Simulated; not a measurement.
# Magnetic order in a calculation of MnGa₂Se₄

MnGa₂Se₄ (space group I4̄2m, No. 121). Collinear spins, PBEsol+U. Red arrows stand for moments up, blue ones for moments down; the arrows' direction in space is only a way to draw them. Other atoms are drawn small. Thin lines mark a cell that repeats in the calculation.

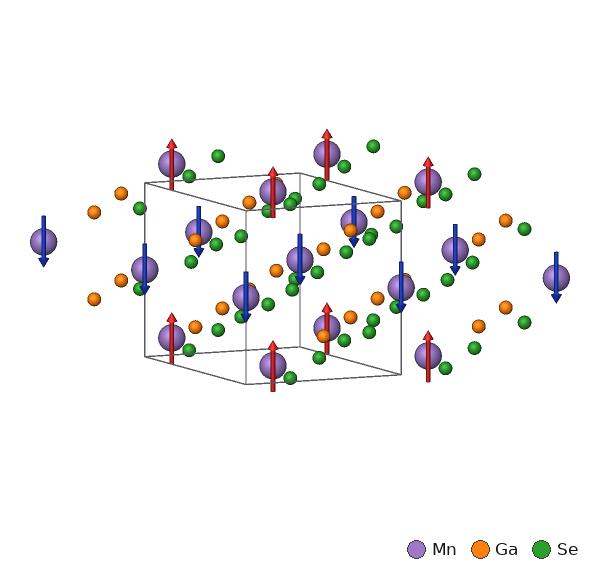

The Mn atoms carry 4.36 μB each, as the program attributes them to the atoms. Counted once each, as many moments point up as down, so the order is antiferromagnetic; the picture shows some atoms more than once. Seen from any one Mn atom, all four Mn at 5.47 Å are antiparallel; of the 8 Mn at 7.00 Å, 4 are parallel and 4 antiparallel. One run doesn't tell whether another order has a lower energy.

Run time: 2.3 min on 4 threads of Arm Neoverse V1, shared host (SCF, PBEsol+U, spin-polarised, MnGa2Se4, 14 atoms, k-mesh 8×8×4, cutoff 420 eV).
